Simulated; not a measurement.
# MgO2: a Mg vacancy, part 2 of 3

Aim: put a Mg vacancy into a supercell of MgO2 (Pa-3 host), relax it, and see where its spin, its levels and any extra charge sit.

DFT PBE, scalar-relativistic, plane waves, PAW. The steps go on from the part before.

### Step 4. The neutral defect

The input, input.yaml:

```yaml
crystal:
  lattice:
    - [-4.828612, 4.828612, 4.828612]
    - [4.828612, -4.828612, 4.828612]
    - [4.828612, 4.828612, -4.828612]
  atoms:
    - { symbol: Mg, position: [-0.0003647591, 0.7491354884, 0.249211334] }
    - { symbol: Mg, position: [-0.0002266104, 0.2492790644, 0.7492689614] }
    - { symbol: Mg, position: [0.4997351918, 0.7493270546, 0.7492514112] }
    - { symbol: Mg, position: [0.7483009772, 0.2496998736, -0.0004844973] }
    - { symbol: Mg, position: [0.2517204913, 0.7520269146, 0.0014743298] }
    - { symbol: Mg, position: [0.2514020811, 0.2486963566, 0.4988751373] }
    - { symbol: Mg, position: [0.7476195869, 0.7468564771, 0.4970412951] }
    - { symbol: Mg, position: [0.7473860612, -0.0007120204, 0.2488087295] }
    - { symbol: Mg, position: [0.2519451947, 0.4987330009, 0.2492706484] }
    - { symbol: Mg, position: [0.2502267602, -0.0007806894, 0.7513089611] }
    - { symbol: Mg, position: [0.7494660966, 0.4996581317, 0.7472463609] }
    - { symbol: Mg, position: [0.001925413, 0.0013180872, 0.0009046734] }
    - { symbol: Mg, position: [0.4990242448, 0.4983876622, 0.0009490967] }
    - { symbol: Mg, position: [0.4997478741, -0.0004276191, 0.4970876691] }
    - { symbol: Mg, position: [-0.0021489323, 0.4971142371, 0.497629461] }
    - { symbol: O, position: [-0.0006246084, 0.1600756878, 0.2498800147] }
    - { symbol: O, position: [0.4996582127, 0.6602961413, 0.2491926146] }
    - { symbol: O, position: [0.4992485744, 0.1596283727, 0.7484343883] }
    - { symbol: O, position: [0.0006128232, 0.6603945168, 0.7493687208] }
    - { symbol: O, position: [0.1592589858, 0.2495505079, -0.0022519705], spin: 0.06 }
    - { symbol: O, position: [0.6595402062, 0.7477955283, -0.0013977579] }
    - { symbol: O, position: [0.670828956, 0.2500504938, 0.5088511441], spin: 0.14 }
    - { symbol: O, position: [0.1609425307, 0.7491620023, 0.499171679] }
    - { symbol: O, position: [0.2406193749, -0.0089640482, 0.1611404889], spin: 0.14 }
    - { symbol: O, position: [0.7508962249, 0.5009530678, 0.1606512609], spin: 0.06 }
    - { symbol: O, position: [0.7502214188, -0.0013040594, 0.6596846778] }
    - { symbol: O, position: [0.2497405179, 0.4993581201, 0.6604977298] }
    - { symbol: O, position: [0.5885671336, 0.0791052319, 0.0782088481], spin: 0.14 }
    - { symbol: O, position: [0.0890521238, 0.5879219084, 0.0891340262] }
    - { symbol: O, position: [0.0881351, 0.0878256988, 0.5877393924] }
    - { symbol: O, position: [0.5886034309, 0.589886041, 0.5893477806], spin: 0.06 }
    - { symbol: O, position: [0.4114054287, 0.4194611749, 0.4202230753], spin: 0.14 }
    - { symbol: O, position: [0.9101591445, 0.9104436753, 0.4091869267] }
    - { symbol: O, position: [0.9110516841, 0.4106785951, 0.9104918516] }
    - { symbol: O, position: [0.4110330826, 0.9089234882, 0.9092127579], spin: 0.06 }
    - { symbol: O, position: [0.2482041202, -0.0026039677, 0.3381904808], spin: 0.06 }
    - { symbol: O, position: [0.7593101786, 0.5080457324, 0.3378898238], spin: 0.14 }
    - { symbol: O, position: [0.7496752638, -0.0009540417, 0.8378409] }
    - { symbol: O, position: [0.2489763067, 0.5000341927, 0.8386277407] }
    - { symbol: O, position: [0.3286631005, 0.2485142464, -0.0101785784], spin: 0.14 }
    - { symbol: O, position: [0.8382579699, 0.7490780804, -0.0007031235] }
    - { symbol: O, position: [0.839671489, 0.2487228231, 0.5003932161], spin: 0.06 }
    - { symbol: O, position: [0.3395274879, 0.7501628226, 0.4996231209] }
    - { symbol: O, position: [1.47936e-05, 0.3383389525, 0.2486162143] }
    - { symbol: O, position: [0.4996851534, 0.8382100262, 0.2491370554] }
    - { symbol: O, position: [0.5004963299, 0.3390494798, 0.750111272] }
    - { symbol: O, position: [-0.0011149004, 0.838118186, 0.7488102808] }
magnetization:
  spin_polarized: true
basis:
  ecutwfc: 420
  fft_grid_basis: typed
kpoints:
  mp_grid: { grid: [2, 2, 2] }
hamiltonian:
  xc: pbe
  pseudopotentials: { kind: paw }
scf:
  occupations: { method: gaussian, width: 0.05 }
output:
  forces: true
  stress: false
  eigenvalues: true
  bader: true
  write_density: true
  volumetric_format: npy
  populations: true
```

On the command line:

```sh
dft run input.yaml --threads 4 --pin off --max-ram 10240MiB --backend cpu --events-out ev --progress --plain --runs-dir out
```

Output:

```text
Warning: RAYON_NUM_THREADS=4 ignored (pool sized by the plan → 4); use --threads N
Engine: dft, x86_64-unknown-linux-gnu
Pseudopotentials: kind: paw
Pseudopotential: Mg, paw, valence charge 10, recommended cutoff 420 eV (normal), Mg.paw
Pseudopotential: O, paw, valence charge 6, recommended cutoff 420 eV (normal), O.paw
Functional definition: PBE
  parameter kappa = 0.804
  parameter beta = 0.06672455060314922
  exchange = pbe_x(kappa = kappa, mu = beta*pi^2/3)
  correlation = pbe_c(beta = beta)
Crystal: 47 atoms, lattice volume = 450.326 Å³
Basis set: ecut = 420 eV, 8781 PW (Γ), exchange–correlation on 120×120×120 points (8 copies of the dense FFT grid, shifted against one another)
Bands: 219, of which v1, the nominal top of the filled ones, is band 171 counted from 1 (170 counted from 0)
Symmetry: 1 space group operations
Space group: P1 (ITA 1), of the structure as read, at distance tolerance 7.7e-5 Å
Magnetic group: BNS 1.1 (UNI 1), of the structure as read, at distance tolerance 7.7e-5 Å
k-points: 8
Non-local potential: Mg, projectors of the file, l = 0: 3, l = 1: 2, l = 2: 1
Non-local potential: O, projectors of the file, l = 0: 2, l = 1: 2, l = 2: 1
PAW form: soft (Blöchl's): semilocal exchange-correlation on the pseudo side does not see the compensation charge
PAW one-centre angular grid: Mg, 110 points (default); XC on 64 Gauss nodes
PAW one-centre angular grid: O, 110 points (default); XC on 64 Gauss nodes
Initial density: superposition of atomic densities (chi_scale 0.1, normalization cell, long waves kept (reshape's long-wave potential 0.28 eV rms))
Starting moments: Σ|m| = 1.2 μB on 12 of 47 sites
Initial wavefunctions: pseudopotential atomic-orbital guess
Functional: x = pbe(κ = 0.804, μ = 0.2195149727645171), c = pbe(β = 0.06672455060314922)
SCF iter   1: F=—  HF=-47027.083271 eV  |F-HF|=—  |Δ(HF+E_count)|=         —  Δρ=7.21e-2 (↑7.21e-2 ↓7.14e-2)  dr2=4.93e1  dr2_m=2.83e-1  M=1.922 μB ∫|m|=1.948 μB  β_m=0.30  ethr=3.10e-3  ⟨swp⟩=6.0  Hψ=13137  notcnv=0  defer=100
preconditioner: auto → Resta (q_TF=auto, 2.606 Å⁻¹)  ε∞=3.8  [insulator: Δε(μ)=0.084 eV  Ē_g=15.598 eV  σ=0.050 eV  W_gap=0.76  n_scr=140 (ndim 8)  ℏωp=26.1 eV  f_vac=0.007  D(μ)=11.40/eV (n_scr^D=78)  ε∞_Penn≈3.8]
spin=Collinear: Resta preconditioning applied to the charge; magnetization (m = ρ↑ − ρ↓) channel mixes plain (no charge-response kernel on spin).
SCF iter   2: F=—  HF=-47016.737209 eV  |F-HF|=—  |Δ(HF+E_count)|=    1.03e1  Δρ=5.06e-2 (↑5.06e-2 ↓5.05e-2)  dr2=2.42e1  dr2_m=2.86e-1  M=2.000 μB ∫|m|=2.040 μB  β_m=0.30  ethr=3.10e-3  ⟨swp⟩=3.0  Hψ=6692  notcnv=0  defer=604
SCF iter   3: F=—  HF=-47010.186019 eV  |F-HF|=—  |Δ(HF+E_count)|=    6.55e0  Δρ=3.76e-2 (↑1.76e-2 ↓3.76e-2)  dr2=1.26e1  dr2_m=8.79e-1  M=1.879 μB ∫|m|=2.009 μB  β_m=0.30  ethr=3.10e-3  ⟨swp⟩=4.3  Hψ=7088  notcnv=0  defer=606
SCF iter   4: F=—  HF=-47008.951540 eV  |F-HF|=—  |Δ(HF+E_count)|=    1.23e0  Δρ=2.33e-2 (↑1.15e-2 ↓2.33e-2)  dr2=5.04e0  dr2_m=3.88e-1  M=1.989 μB ∫|m|=2.076 μB  β_m=0.30  ethr=3.10e-3  ⟨swp⟩=2.8  Hψ=4411  notcnv=0  defer=586
SCF iter   5: F=—  HF=-47008.662007 eV  |F-HF|=—  |Δ(HF+E_count)|=   2.90e-1  Δρ=2.00e-2 (↑9.10e-3 ↓2.00e-2)  dr2=3.59e0  dr2_m=3.20e-1  M=2.000 μB ∫|m|=2.094 μB  β_m=0.30  ethr=1.47e-3  ⟨swp⟩=3.1  Hψ=4348  notcnv=0  defer=589
SCF iter   6: F=—  HF=-47008.591684 eV  |F-HF|=—  |Δ(HF+E_count)|=   7.03e-2  Δρ=2.77e-2 (↑5.98e-3 ↓2.77e-2)  dr2=5.36e0  dr2_m=7.01e-1  M=1.695 μB ∫|m|=1.840 μB  β_m=0.30  ethr=1.05e-3  ⟨swp⟩=2.4  Hψ=3495  notcnv=0  defer=589
SCF iter   7: F=—  HF=-47008.530247 eV  |F-HF|=—  |Δ(HF+E_count)|=   6.14e-2  Δρ=2.02e-2 (↑4.00e-3 ↓2.02e-2)  dr2=2.86e0  dr2_m=3.85e-1  M=2.000 μB ∫|m|=2.107 μB  β_m=0.30  ethr=1.05e-3  ⟨swp⟩=1.6  Hψ=4112  notcnv=0  defer=592
SCF iter   8: F=—  HF=-47008.433897 eV  |F-HF|=—  |Δ(HF+E_count)|=   9.63e-2  Δρ=1.10e-2 (↑3.12e-3 ↓1.10e-2)  dr2=8.04e-1  dr2_m=1.24e-1  M=2.000 μB ∫|m|=2.080 μB  β_m=0.30  ethr=8.37e-4  ⟨swp⟩=1.8  Hψ=3016  notcnv=0  defer=592
SCF iter   9: F=—  HF=-47008.810101 eV  |F-HF|=—  |Δ(HF+E_count)|=   3.76e-1  Δρ=2.44e-2 (↑3.18e-3 ↓2.44e-2)  dr2=4.29e0  dr2_m=5.28e-1  M=2.000 μB ∫|m|=2.152 μB  β_m=0.30  ethr=2.35e-4  ⟨swp⟩=3.4  Hψ=4583  notcnv=0  defer=592
SCF iter  10: F=—  HF=-47008.488823 eV  |F-HF|=—  |Δ(HF+E_count)|=   3.21e-1  Δρ=1.41e-2 (↑2.41e-3 ↓1.41e-2)  dr2=1.73e0  dr2_m=1.51e-1  M=2.000 μB ∫|m|=2.097 μB  β_m=0.30  ethr=2.35e-4  ⟨swp⟩=2.1  Hψ=4351  notcnv=0  defer=592
[... 2 lines left out ...]
spin-set hold released at iteration 11 (site moments contracting): the magnetisation degrees of freedom join the quasi-Newton model from the next iteration; the mixer history was flushed
[... 15 lines left out ...]
SCF iter  27: F=—  HF=-47008.427121 eV  |F-HF|=—  |Δ(HF+E_count)|=   8.11e-7  Δρ=7.61e-5 (↑6.62e-6 ↓7.61e-5)  dr2=3.97e-5  dr2_m=5.69e-6  M=2.000 μB ∫|m|=2.090 μB  β_m=0.18  ethr=5.04e-9  ⟨swp⟩=1.4  Hψ=2918  notcnv=0  defer=592  recentre
SCF iter  28: F=—  HF=-47008.427120 eV  |F-HF|=—  |Δ(HF+E_count)|=   7.61e-7  Δρ=2.17e-5 (↑5.75e-6 ↓2.17e-5)  dr2=3.09e-6  dr2_m=5.32e-7  M=2.000 μB ∫|m|=2.090 μB  β_m=0.17  ethr=5.04e-9  ⟨swp⟩=1.0  Hψ=2912  notcnv=0  defer=592
SCF iter  29: F=—  HF=-47008.427120 eV  |F-HF|=—  |Δ(HF+E_count)|=   1.98e-7  Δρ=8.41e-6 (↑4.41e-6 ↓8.41e-6)  dr2=4.30e-7  dr2_m=7.22e-8  M=2.000 μB ∫|m|=2.090 μB  β_m=0.26  ethr=9.02e-10  ⟨swp⟩=1.6  Hψ=3107  notcnv=0  defer=592
SCF iter  30: F=—  HF=-47008.427120 eV  |F-HF|=—  |Δ(HF+E_count)|=   5.03e-8  Δρ=1.17e-5 (↑3.09e-6 ↓1.17e-5)  dr2=1.00e-6  dr2_m=1.16e-7  M=2.000 μB ∫|m|=2.090 μB  β_m=0.23  ethr=1.26e-10  ⟨swp⟩=2.0  Hψ=3367  notcnv=0  defer=592
SCF iter  31: F=—  HF=-47008.427120 eV  |F-HF|=—  |Δ(HF+E_count)|=   3.62e-9  Δρ=1.23e-5 (↑2.31e-6 ↓1.23e-5)  dr2=9.84e-7  dr2_m=1.65e-7  M=2.000 μB ∫|m|=2.090 μB  β_m=0.18  ethr=1.26e-10  ⟨swp⟩=1.5  Hψ=2926  notcnv=0  defer=592
SCF iter  32: F=—  HF=-47008.427120 eV  |F-HF|=—  |Δ(HF+E_count)|=   5.32e-9  Δρ=3.92e-6 (↑1.20e-6 ↓3.92e-6)  dr2=7.22e-8  dr2_m=2.33e-8  M=2.000 μB ∫|m|=2.090 μB  β_m=0.20  ethr=2.92e-11  ⟨swp⟩=12.4  Hψ=16037  notcnv=0
SCF iter  33: F=—  HF=-47008.427120 eV  |F-HF|=—  |Δ(HF+E_count)|=   4.60e-9  Δρ=2.67e-6 (↑9.81e-7 ↓2.67e-6)  dr2=2.80e-8  dr2_m=1.13e-8  M=2.000 μB ∫|m|=2.090 μB  β_m=0.60  ethr=2.11e-11  ⟨swp⟩=2.6  Hψ=6313  notcnv=0
SCF iter  34: F=—  HF=-47008.427120 eV  |F-HF|=—  |Δ(HF+E_count)|=   1.97e-8  Δρ=7.89e-6 (↑5.99e-7 ↓7.89e-6)  dr2=4.12e-7  dr2_m=5.88e-8  M=2.000 μB ∫|m|=2.090 μB  β_m=0.36  ethr=8.19e-12  ⟨swp⟩=3.0  Hψ=7657  notcnv=0  recentre
SCF iter  35: F=—  HF=-47008.427120 eV  |F-HF|=—  |Δ(HF+E_count)|=   1.25e-8  Δρ=4.15e-6 (↑4.16e-7 ↓4.15e-6)  dr2=1.15e-7  dr2_m=1.74e-8  M=2.000 μB ∫|m|=2.090 μB  β_m=0.23  ethr=8.19e-12  ⟨swp⟩=2.0  Hψ=4604  notcnv=0
SCF iter  36: F=-47008.427120 eV  HF=-47008.427120 eV  |F-HF|=3.06e-10  |Δ(HF+E_count)|=   1.85e-9  Δρ=4.92e-7 (↑2.06e-7 ↓4.92e-7)  dr2=1.24e-9  dr2_m=2.99e-10  M=2.000 μB ∫|m|=2.090 μB  ethr=8.19e-12  ⟨swp⟩=2.0  Hψ=6304  notcnv=0
SCF 1 converged in 36 iterations: F = -47008.427120 eV  dr2 = 1.24e-9
SCF converged after 36 iterations
Magnetization: 2.0000 μB (172.0000 up, 170.0000 down)
Absolute magnetization: 2.0928 μB (∫|ρ↑−ρ↓|, with the PAW one-centre terms)
Spin contamination: 0.0029 ħ² per cell (⟨S²⟩ above its minimum at these occupations)
Per-site moments (μB) at R_I (Å): [(0.002320894803200652, 0.8501441616067864), (0.0023082314547435176, 0.8498570488068419), (0.0023161715597095726, 0.8506944474280798), (0.00036173630896929826, 0.8448625357195518), (0.0002542564415957558, 0.8468175245006656), (0.00036203043266599207, 0.8455871999480421), (0.0002495215520822587, 0.8468790863329451), (0.0002466727118422214, 0.8462074270094907), (0.00025400951619509597, 0.846629834875039), (0.0003615017999603895, 0.8453358465349753), (0.0003574626202468963, 0.845517968553876), (0.0003608605376390634, 0.8449966797945809), (0.00025060773624505897, 0.845661469468503), (0.00024868660622717325, 0.8469659933744293), (0.0003586867192511848, 0.8453148313584204), (0.0036020968726516276, 0.6157331933051184), (0.0017452073175635414, 0.6138186088428212), (0.003686177530124092, 0.6156417429641089), (0.0035268437130748327, 0.6157784745660394), (0.059625646256447985, 0.5952299019661048), (0.00919610611919045, 0.6142959041246686), (0.14447800926490714, 0.5942962184210991), (0.009404481757776488, 0.6144372205534907), (0.14078004689937487, 0.5952114098489893), (0.06215208224169161, 0.5941708289593681), (0.009267170246115087, 0.614852509336185), (0.009290465200729191, 0.6146460293605632), (0.14166723062980455, 0.5947730318367945), (0.009366244224910725, 0.6139642351360778), (0.00953374958084429, 0.6139886083115116), (0.06077900864334412, 0.594744596596522), (0.14272006933599518, 0.594744596596522), (0.009326979883492681, 0.6139886083115116), (0.009469028571361676, 0.6139642351360778), (0.06067918647831604, 0.5947730318367945), (0.05982775307415577, 0.5952114098489893), (0.1444300039331282, 0.5941708289593681), (0.009401478360586232, 0.614852509336185), (0.009164553398941101, 0.6146460293605632), (0.1399210180406296, 0.5952299019661048), (0.009378927526137027, 0.6142959041246686), (0.06197767515793365, 0.5942962184210991), (0.009324667117244601, 0.6144372205534907), (0.0036340831410658684, 0.6157331933051184), (0.001740636993886453, 0.6138186088428212), (0.0035203398192401986, 0.6156417429641089), (0.0036429210657943005, 0.6157784745660394)]
Free energy (F): -47008.427120 eV
Harris-Foulkes:  -47008.427120 eV  (|F-HF|=3.06e-10)
Internal energy: -47008.405879 eV  (E = F + TS)
E sigma→0 (E₀):  -47008.416500 eV
Entropy (-TS):   -0.021242 eV (-0.452 meV/atom)
Fermi energy:    6.937890 eV
--- Per-component energies (eV) ---
  E_band       = -5105.126762
  E_kinetic    = 6766.688660
  E_local      = -31873.480762  (includes V_loc(G=0)·N_el)
  E_nonlocal   = 2972.844832
  E_hartree    = 11074.280458
  E_xc         = -2806.291389
  E_vxc        = -3587.312276  (∫ρ·V_xc dr)
  E_paw        = -9426.697396  (= ΣΔE_a)
  E_vpaw       = -1532.506633  (= ΣTr[D̂ρ^β])
  E_aug_tail   = 0.078660  (compensation charges beyond the density's cutoff)
  E_ewald      = -23715.828942
  E_smearing   = -0.021242  (= −TS)
  E_closure    = -0.000000  (closes the sum)
  Σ components = -47008.427120   (vs F -47008.427120, Δ=0.00e0)
--- Forces (eV/Å), atoms counted from 1 ---
  atom   1  Mg     0.00258409    -0.00069870     0.00269056
  atom   2  Mg     0.00080956    -0.00538037    -0.00198460
  atom   3  Mg    -0.00125131     0.00057571    -0.00615427
  atom   4  Mg    -0.00156680    -0.01041697     0.02228792
  atom   5  Mg    -0.00934823     0.01811100    -0.01068351
  atom   6  Mg     0.01058091     0.00037356    -0.01940388
  atom   7  Mg     0.00803887    -0.01272333     0.00956286
  atom   8  Mg    -0.00036143     0.01456956    -0.00866571
  atom   9  Mg     0.01115139    -0.01619570     0.01067964
  atom  10  Mg    -0.01656128    -0.01768415    -0.00345291
  atom  11  Mg     0.01661238     0.01418687    -0.00646687
  atom  12  Mg     0.01412120    -0.02491111    -0.01369644
  atom  13  Mg     0.01809468     0.00387296     0.02744640
  atom  14  Mg    -0.00821638     0.00229457    -0.01302458
  atom  15  Mg    -0.00750541     0.01921523     0.00768684
  atom  16  O     -0.00732781     0.00257146     0.00703138
  atom  17  O     -0.02181236     0.01753607    -0.01765807
  atom  18  O     -0.00460430     0.00283183    -0.00615247
  atom  19  O      0.00563466     0.00054719    -0.00026958
  atom  20  O     -0.02067921     0.02651370     0.02298880
  atom  21  O     -0.00681472    -0.00262428     0.00650098
  atom  22  O     -0.02243449    -0.00281430     0.02304187
  atom  23  O     -0.00142377     0.00405934     0.01529309
  atom  24  O      0.02003074     0.02878130    -0.01552478
  atom  25  O     -0.00230634     0.00367189    -0.01408164
  atom  26  O      0.01602836     0.02131973    -0.02076481
  atom  27  O      0.01193825     0.01538982    -0.00996918
  atom  28  O     -0.00010304    -0.02884793    -0.03122047
  atom  29  O      0.01340765     0.00507664     0.01260335
  atom  30  O      0.01093895     0.01021521     0.01169030
  atom  31  O     -0.01555088    -0.01946670    -0.01860251
  atom  32  O      0.00471721     0.02657965     0.02197007
  atom  33  O     -0.01177374     0.00021126    -0.00465820
  atom  34  O     -0.01345334    -0.00050121    -0.01191580
  atom  35  O      0.01304891     0.01605217     0.01348683
  atom  36  O     -0.02607949    -0.01811892     0.02826955
  atom  37  O     -0.02008090    -0.02269242    -0.00306099
  atom  38  O     -0.01988543    -0.01533023     0.02061964
  atom  39  O     -0.01674016    -0.00901849     0.00937139
  atom  40  O      0.01917499    -0.00892895    -0.03295917
  atom  41  O      0.00156113     0.00095061     0.00448123
  atom  42  O      0.01243277    -0.01340232    -0.01212387
  atom  43  O      0.01161256    -0.00355036     0.00079504
  atom  44  O      0.00247425    -0.00128632    -0.00215583
  atom  45  O      0.02171604    -0.01862693     0.01307161
  atom  46  O      0.00375195    -0.00727721    -0.00282442
  atom  47  O      0.00544674     0.00501505    -0.00409532
  max |Σ_I F_I| component: 2.74e-5 eV/Å
--- Band table (eV; the first three rows and the last of 16) ---
[... 4 lines left out ...]
--- Löwdin populations: 47 sites ---
  site symbol       q [e]    m [muB]
     0     Mg      8.4086    -0.0008
     1     Mg      8.4086    -0.0007
     2     Mg      8.4086    -0.0007
     3     Mg      8.4089    -0.0014
     4     Mg      8.4090    -0.0014
     5     Mg      8.4090    -0.0014
     6     Mg      8.4089    -0.0014
     7     Mg      8.4089    -0.0014
     8     Mg      8.4089    -0.0014
     9     Mg      8.4090    -0.0014
    10     Mg      8.4089    -0.0014
    11     Mg      8.4090    -0.0014
    12     Mg      8.4090    -0.0014
    13     Mg      8.4089    -0.0014
    14     Mg      8.4088    -0.0014
    15      O      6.7302     0.0044
    16      O      6.7284     0.0022
    17      O      6.7303     0.0045
    18      O      6.7305     0.0043
    19      O      6.6704     0.0919
    20      O      6.7246     0.0126
    21      O      6.5605     0.2161
    22      O      6.7231     0.0127
    23      O      6.5645     0.2102
    24      O      6.6664     0.0960
    25      O      6.7251     0.0126
    26      O      6.7233     0.0125
    27      O      6.5634     0.2118
    28      O      6.7244     0.0128
    29      O      6.7228     0.0129
    30      O      6.6687     0.0938
    31      O      6.5623     0.2132
    32      O      6.7245     0.0128
    33      O      6.7229     0.0128
    34      O      6.6689     0.0936
    35      O      6.6701     0.0922
    36      O      6.5604     0.2161
    37      O      6.7232     0.0126
    38      O      6.7250     0.0125
    39      O      6.5655     0.2090
    40      O      6.7232     0.0126
    41      O      6.6667     0.0957
    42      O      6.7248     0.0127
    43      O      6.7304     0.0044
    44      O      6.7284     0.0022
    45      O      6.7303     0.0043
    46      O      6.7303     0.0044
  spilling = 0.005712 (of n_electrons = 342.000000)
--- Bader charges: 47 sites ---
  site symbol  charge [e]  shift [e]    m [muB]
     0     Mg      1.7309     0.0052     0.0026
     1     Mg      1.7310     0.0052     0.0026
     2     Mg      1.7310     0.0052     0.0026
     3     Mg      1.7308     0.0051     0.0004
     4     Mg      1.7307     0.0051     0.0002
     5     Mg      1.7309     0.0051     0.0004
     6     Mg      1.7307     0.0051     0.0002
     7     Mg      1.7306     0.0052     0.0002
     8     Mg      1.7307     0.0051     0.0002
     9     Mg      1.7308     0.0051     0.0004
    10     Mg      1.7309     0.0051     0.0004
    11     Mg      1.7308     0.0051     0.0004
    12     Mg      1.7307     0.0051     0.0002
    13     Mg      1.7307     0.0051     0.0002
    14     Mg      1.7309     0.0051     0.0004
    15      O     -0.8622     0.0025     0.0050
    16      O     -0.8608     0.0028     0.0017
    17      O     -0.8624     0.0025     0.0051
    18      O     -0.8626     0.0025     0.0049
    19      O     -0.8129     0.0031     0.0901
    20      O     -0.8581     0.0025     0.0126
    21      O     -0.6502     0.0015     0.2115
    22      O     -0.8557     0.0024     0.0128
    23      O     -0.6543     0.0015     0.2058
    24      O     -0.8090     0.0031     0.0941
    25      O     -0.8586     0.0025     0.0126
    26      O     -0.8559     0.0024     0.0126
    27      O     -0.6529     0.0016     0.2073
    28      O     -0.8582     0.0025     0.0128
    29      O     -0.8557     0.0024     0.0130
    30      O     -0.8113     0.0031     0.0920
    31      O     -0.6519     0.0015     0.2088
    32      O     -0.8581     0.0025     0.0127
    33      O     -0.8557     0.0024     0.0129
    34      O     -0.8115     0.0031     0.0918
    35      O     -0.8126     0.0031     0.0905
    36      O     -0.6501     0.0015     0.2115
    37      O     -0.8558     0.0024     0.0128
    38      O     -0.8586     0.0025     0.0125
    39      O     -0.6552     0.0016     0.2046
    40      O     -0.8561     0.0024     0.0128
    41      O     -0.8092     0.0031     0.0939
    42      O     -0.8584     0.0025     0.0127
    43      O     -0.8625     0.0025     0.0050
    44      O     -0.8608     0.0028     0.0017
    45      O     -0.8624     0.0025     0.0049
    46      O     -0.8623     0.0025     0.0050
  estimated error of the sums over rays = 4.1e-4 e
```

Run time: 4.1 min. Hardware: 4 threads of AMD EPYC 7R43 (Zen 3), shared host; peak memory 2.6 GiB.

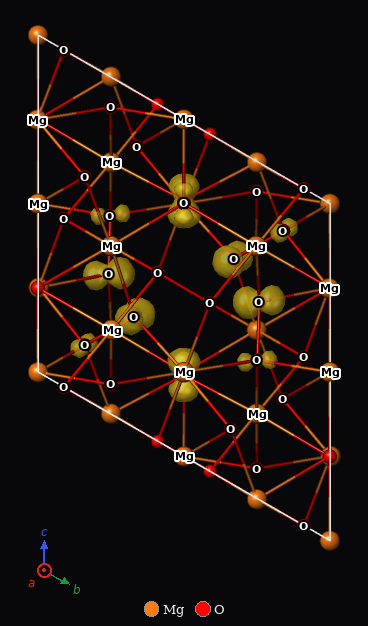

Spin density (up less down): yellow surfaces at +0.15 (nothing reaches −0.15) e/Å³, in the supercell (defect at the centre) seen along the a axis.

> What does the spin density show?

The supercell carries 2.0 μB.
The unpaired spin is localised: about 90 % lies on the atoms within 3.2 Å of the site, which are 25 % of all atoms; mostly on six O atoms 2.2 Å from the site (60 % together).

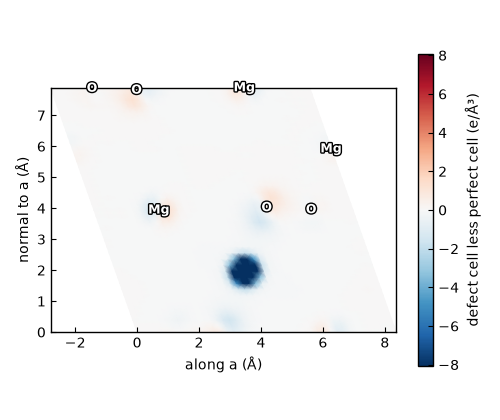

Density of the defect cell less that of the perfect one in a lattice plane of the grid's cell (edges 8.36 and 8.36 Å, at 0.249 of the third edge), which holds Mg and O; moved atoms show as pairs of gain and loss.

(Part 2 of 3 ends here.)
